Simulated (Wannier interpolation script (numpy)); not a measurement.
# Spin Hall conductivity of HgPt by two programs

HgPt, tetragonal, space group P4/mmm (No. 123), a = 2.971 Å and c = 3.825 Å. The same cell went through two programs with PBE and spin–orbit coupling: the unnamed code with PAW potentials and a cutoff of 420 eV, Quantum ESPRESSO with norm-conserving potentials and 966 eV. Both sets of Wannier functions (5 × 5 × 4 k-points) were summed by one script, so the plot compares the states and their Wannier functions, not the sum. σ^z_xy is the flow along x of spin along z, driven by a field along y. Values are in (ħ/e) S/cm and double in the other common unit, ħ/2e. Here x lies along a and z along c.

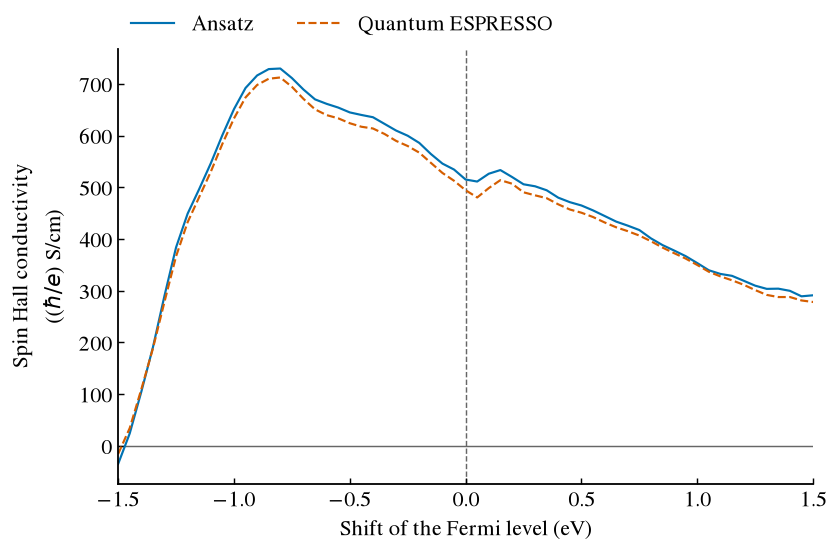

At the Fermi level the spin Hall conductivity σ^z_xy is 515 with the unnamed code and 494 (ħ/e) S/cm with Quantum ESPRESSO. Over the range shown the curves lie at most 31 (ħ/e) S/cm apart, at +0.05 eV, or 4 % of the largest value. Impurity scattering (skew scattering, side jump) isn't included.

Values given without a source come from calculations.

Wall times in the study that this comes from, which may hold more runs than are used here (PBE, spin-orbit, HgPt, 2 atoms), on shared hosts:

| program | run | k-mesh | cutoff | hardware | wall time |
| --- | --- | --- | --- | --- | --- |
| Wannier interpolation script | sums over meshes up to 70×70×56 | 5×5×4 | 420 eV | 2 threads of Arm Neoverse V1 | 94 s |
| Quantum ESPRESSO's pw.x | SCF | 7×7×6 | 966 eV | 2 MPI ranks of Arm Neoverse V1 | 79 s |
| Quantum ESPRESSO's pw.x | states at fixed density | 5×5×4 | 966 eV | 2 MPI ranks of Arm Neoverse V1 | 5.3 min |
| Wannier interpolation script | sums over meshes up to 70×70×56 | 5×5×4 | 966 eV | 2 threads of Arm Neoverse V1 | 68 s |

Each time is that of one step. Some steps read the files of earlier runs, which need not all be listed here.
